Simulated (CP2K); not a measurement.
# HBS (SMILES B=S) at PM3

Aim: the energy change on altering one bond length of HBS at PM3, from 2 runs. 

The results are computed with CP2K 2026.2.

10 further runs of the same task are left out: 8 that didn't finish, 2 set aside as unsound or not needed.

**Measured values to compare with.**

NIST CCCBDB quotes, for the gas: dipole moment 1.3 D.

How close the calculation comes is told below.

## 1. The molecule

HBS: 3 atoms, total charge 0, spin state singlet. As SMILES, `B=S`. Geometry: relaxed at PBE0-D4/def2-TZVP.

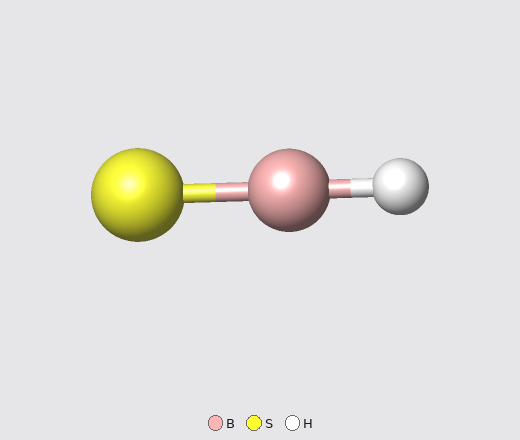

Viewed from a chosen angle; boron pink, sulfur yellow, hydrogen white.

## 2. The energy at PM3

File molecule.pdb:

```
HETATM    1 B    MOL A   1      -0.039  -0.015   0.135  1.00  0.00           B
HETATM    2 S    MOL A   1       0.399   0.148  -1.393  1.00  0.00           S
HETATM    3 H    MOL A   1      -0.361  -0.133   1.259  1.00  0.00           H
END
```

File job.inp:

```
&FORCE_EVAL
 METHOD QUICKSTEP
 &DFT
  &QS
   METHOD PM3
   EPS_DEFAULT 1.0E-10
   &SE
    &COULOMB
     CUTOFF [angstrom] 50
     RC_RANGE [angstrom] 0
    &END
    &EXCHANGE
     CUTOFF [angstrom] 50
     RC_RANGE [angstrom] 0
    &END
   &END
  &END
  &POISSON
   PERIODIC NONE
   POISSON_SOLVER ANALYTIC
  &END
  &SCF
   SCF_GUESS ATOMIC
   EPS_SCF 1.0E-06
   MAX_SCF 150
   ADDED_MOS 4
   &DIAGONALIZATION
    ALGORITHM STANDARD
   &END
   &MIXING
    METHOD DIRECT_P_MIXING
    ALPHA 0.4
   &END
  &END
  &PRINT
   &MOMENTS
    PERIODIC F
    REFERENCE COM
    MAX_MOMENT 1
   &END
   &MO ON
    ENERGIES T
    OCCUPATION_NUMBERS T
    NDIGITS 6
    &EACH
     QS_SCF 0
    &END
    ADD_LAST NUMERIC
   &END
   &HIRSHFELD OFF
   &END
  &END
 &END
 &SUBSYS
  &CELL
   ABC 10.8 10.3 12.7
   PERIODIC NONE
  &END
  &TOPOLOGY
   COORD_FILE_NAME molecule.pdb
   COORD_FILE_FORMAT PDB
   CONN_FILE_FORMAT OFF
   &CENTER_COORDINATES
   &END
  &END
 &END
&END

&GLOBAL
 PROJECT job
 RUN_TYPE ENERGY
 PRINT_LEVEL MEDIUM
&END
```

On the command line:

```
OMP_NUM_THREADS=1 cp2k.psmp -i job.inp > job.out 2>&1
```

Log:

```text
CP2K| version string:                                       CP2K version 2026.2
[...]
 GLOBAL| Method name                                                        CP2K
[...]
 GLOBAL| Run type                                                         ENERGY
[...]
                             - Atoms:                                          3
[...]
                             - Spherical basis functions:                      9
[...]
 Number of electrons:                                                         10
[...]
     1 P_Mix/Diag. 0.40E+00    0.0     0.66671657        -7.9089160906 -7.91E+00
[...]
    17 DIIS/Diag.  0.80E-07    0.0     0.00000016        -9.4854481587 -1.88E-12
  *** SCF run converged in    17 steps ***
  Core-core repulsion energy [eV]:                            173.40247857576105
  Core Hamiltonian energy [eV]:                              -391.51246943799509
  Two-electron integral energy [eV]:                          -80.00436007382559
  Electronic energy [eV]:                                    -431.51464947490786
  Total energy [eV]:                                         -258.11217089914680
  Atomic reference energy [eV]:                               259.66013465249307
  Heat of formation [kcal/mol]:                                35.69689500434635
[...]
 SE_DIPOLE| Moment [Debye]          0.74295335       0.27823929      -2.59120886
 SE_DIPOLE| Derivative [a.u.]       0.00000000       0.00000000       0.00000000
 ENERGY| Total FORCE_EVAL ( QS ) energy [hartree]             -9.485448158747626
[...]
```

Wall time 0.26 s (1 thread of Arm Neoverse V1, shared host).

## 3. The distorted shape

File molecule.pdb:

```
HETATM    1 B    MOL A   1       0.010   0.003  -0.034  1.00  0.00           B
HETATM    2 S    MOL A   1       0.447   0.165  -1.562  1.00  0.00           S
HETATM    3 H    MOL A   1      -0.361  -0.133   1.259  1.00  0.00           H
END
```

File run.inp:

```
&FORCE_EVAL
    METHOD Quickstep
    &DFT
        &QS
            METHOD PM3
            EPS_DEFAULT 1.0E-10
            &SE
                &COULOMB
                    CUTOFF [angstrom] 50
                    RC_RANGE [angstrom] 0
                &END
                &EXCHANGE
                    CUTOFF [angstrom] 50
                    RC_RANGE [angstrom] 0
                &END
            &END
        &END
        &POISSON
            PERIODIC NONE
            POISSON_SOLVER ANALYTIC
        &END
        &SCF
            SCF_GUESS ATOMIC
            EPS_SCF 1.0E-06
            MAX_SCF 150
            ADDED_MOS 4
            &DIAGONALIZATION
                ALGORITHM STANDARD
            &END
            &MIXING
                METHOD DIRECT_P_MIXING
                ALPHA 0.4
            &END
        &END
        &PRINT
            &MOMENTS
                PERIODIC F
                REFERENCE COM
                MAX_MOMENT 1
            &END
            &MO ON
                ENERGIES T
                OCCUPATION_NUMBERS T
                NDIGITS 6
                &EACH
                    QS_SCF 0
                &END
                ADD_LAST NUMERIC
            &END
            &HIRSHFELD OFF
            &END
        &END
    &END
    &SUBSYS
        &CELL
            ABC 10.8 10.3 12.8
            PERIODIC NONE
        &END
        &TOPOLOGY
            COORD_FILE_NAME molecule.pdb
            COORD_FILE_FORMAT PDB
            CONN_FILE_FORMAT OFF
            &CENTER_COORDINATES
            &END
        &END
    &END
&END
&GLOBAL
    PROJECT_NAME run
    RUN_TYPE ENERGY
    PRINT_LEVEL MEDIUM
&END
```

On the command line:

```
OMP_NUM_THREADS=1 cp2k.psmp -i run.inp -o run.out
```

Log:

```text
CP2K| version string:                                       CP2K version 2026.2
[...]
 GLOBAL| Method name                                                        CP2K
[...]
 GLOBAL| Run type                                                         ENERGY
[...]
                             - Atoms:                                          3
[...]
                             - Spherical basis functions:                      9
[...]
 Number of electrons:                                                         10
[...]
     1 P_Mix/Diag. 0.40E+00    0.0     0.66559131        -7.9445519630 -7.94E+00
[...]
    17 DIIS/Diag.  0.51E-07    0.0     0.00000020        -9.4746813732 -1.17E-12
  *** SCF run converged in    17 steps ***
  Core-core repulsion energy [eV]:                            169.42227886594850
  Core Hamiltonian energy [eV]:                              -390.93452392688863
  Two-electron integral energy [eV]:                          -72.61389340714035
  Electronic energy [eV]:                                    -427.24147063045876
  Total energy [eV]:                                         -257.81919176451026
  Atomic reference energy [eV]:                               259.66013465249307
  Heat of formation [kcal/mol]:                                42.45315488767736
[...]
 SE_DIPOLE| Moment [Debye]          0.73670506       0.27440453      -2.57952562
 SE_DIPOLE| Derivative [a.u.]       0.00000000       0.00000000       0.00000000
 ENERGY| Total FORCE_EVAL ( QS ) energy [hartree]             -9.474681373192693
[...]
```

Run time: 0.26 s. Hardware: 1 thread of Arm Neoverse V1, shared host.

## 4. Results

At PM3:

| quantity | value |
| --- | --- |
| first shape: total energy | -9.48545 Eh |
| first shape: dipole moment | 2.71 D |
| first shape: HOMO energy | -10.57 eV |
| first shape: LUMO energy | -1.02 eV |
| first shape: HOMO–LUMO gap | 9.55 eV |
| first shape: heat of formation | 35.7 kcal/mol |
| distorted shape: total energy | -9.47468 Eh |
| distorted shape: dipole moment | 2.70 D |
| distorted shape: HOMO energy | -10.58 eV |
| distorted shape: LUMO energy | -1.03 eV |
| distorted shape: HOMO–LUMO gap | 9.55 eV |
| distorted shape: heat of formation | 42.5 kcal/mol |
| energy change with the B1–H3 bond stretched from 1.175 to 1.352 Å | 0.293 eV |

**Reading.** With the B1–H3 bond stretched from 1.175 to 1.352 Å the energy rises by 0.29 eV (6.8 kcal/mol). The first shape isn't relaxed at this level, so the change isn't measured from a minimum. Experiment gives 1.30 D for the dipole moment (NIST CCCBDB), so the computed value is 1.41 D (108 %) too high.
